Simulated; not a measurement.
System: Si10Mo3C4 (interface cell).

```xyz
17
Lattice="3.0806 0.0000 0.0000 0.0000 3.0806 0.0000 0.0000 0.0000 35.4754" Properties=species:S:1:pos:R:3 pbc="T T T"
C     3.0806    1.5403    7.6393
Si    1.5403    1.5403    8.5513
C     1.5403    0.0000    9.6780
Si    3.0806    0.0000   10.7228
C     3.0806    1.5403   11.8445
Si    1.5403    1.5403   12.9038
C     1.5403    0.0000   14.0252
Si    3.0806    0.0000   15.0745
Si    3.0806    0.0000   17.3751
Mo    1.5403    1.5403   18.7633
Si    3.0806    0.0000   20.0414
Si    1.5403    1.5403   21.3746
Mo    3.0806    0.0000   22.7081
Si    1.5403    1.5403   24.0335
Si    3.0806    0.0000   25.3670
Mo    1.5403    1.5403   26.6509
Si    3.0806    0.0000   27.9507
```

Computed without spin polarisation.

Method: DFT PBEsol, scalar-relativistic, plane waves, PAW.

**Predict the valence pseudo-density and electron localisation function between the atoms.**

Si–Si (2.30 Å): ρ is about 0.61 e/Å³ halfway; the ELF peaks at about 0.95 between the atoms.
Si–C (1.86 Å): ρ is about 0.92 e/Å³ halfway; the ELF peaks at about 0.95 between the atoms.
Si–Si (2.58 Å): ρ at the midpoint is about 0.35 e/Å³; the ELF peaks at about 0.55 in the valence shell of Si, 0.9 Å from its nucleus, and is about 0.50 at the midpoint.

**Does the calculation make it a metal, or give it a gap?**

It is gapless in this calculation (a metal or semimetal).

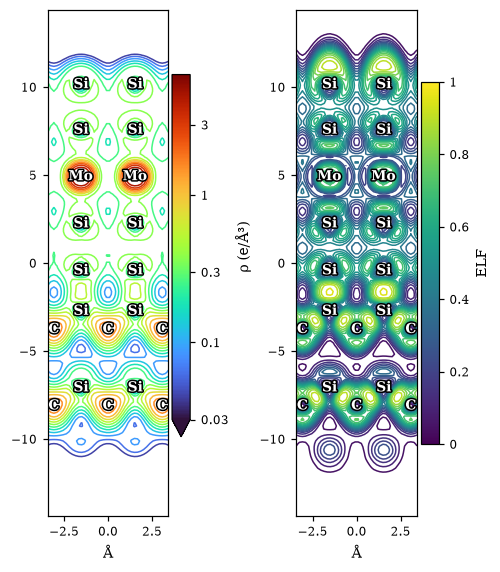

Computed valence pseudo-density and electron localisation function on the (010) plane of the calculation cell, a cut from vacuum to vacuum, in this order. 

In a PAW calculation such maps are meaningful between the atoms, not at the nuclei.

Cost: the PBEsol relaxation behind this (17 atoms in its input) took 4.8 min on 4 threads of Intel Xeon Platinum 8175M (Skylake/Cascade Lake), with a peak memory of 1.5 GiB. Command: `dft run input.yaml --threads 4 --pin off --max-ram 10240MiB --backend cpu --events-out ev --progress --plain --runs-dir out`. The host was shared, and the program was a development build.
